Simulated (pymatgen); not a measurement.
# Simulated neutron powder pattern of WP₂

WP₂ is monoclinic, space group C2/m (No. 12). The neutron powder pattern was calculated from the crystal structure from 1° to 50° for neutrons of 1.1545 Å (kinematic theory, the nuclei alone scatter, the atoms at rest). Lines under 0.5 % of the strongest are left out.

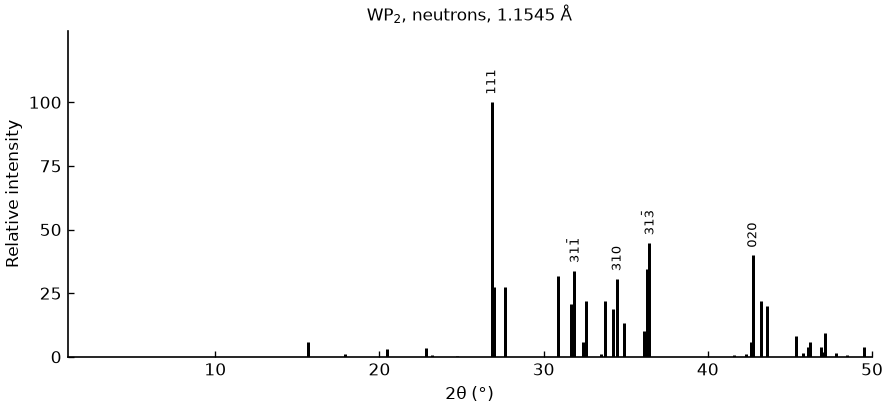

**Which spacing of lattice planes gives the strongest line?** d = λ / (2 sin θ) = 1.1545 / (2 × sin 13.430°) = 2.485 Å; the planes are (111).

**Where would the line at 30.87° stand with neutrons of 1.8 Å?** The spacing stays at 2.169 Å, so sin θ = 1.8 / (2 × 2.169) = 0.4149 and 2θ = 49.0°.

Cost of the run (pymatgen, neutron powder pattern, P2W): 1.2 s of wall time on 1 thread of Intel Xeon 6975P-C (Granite Rapids), shared host.
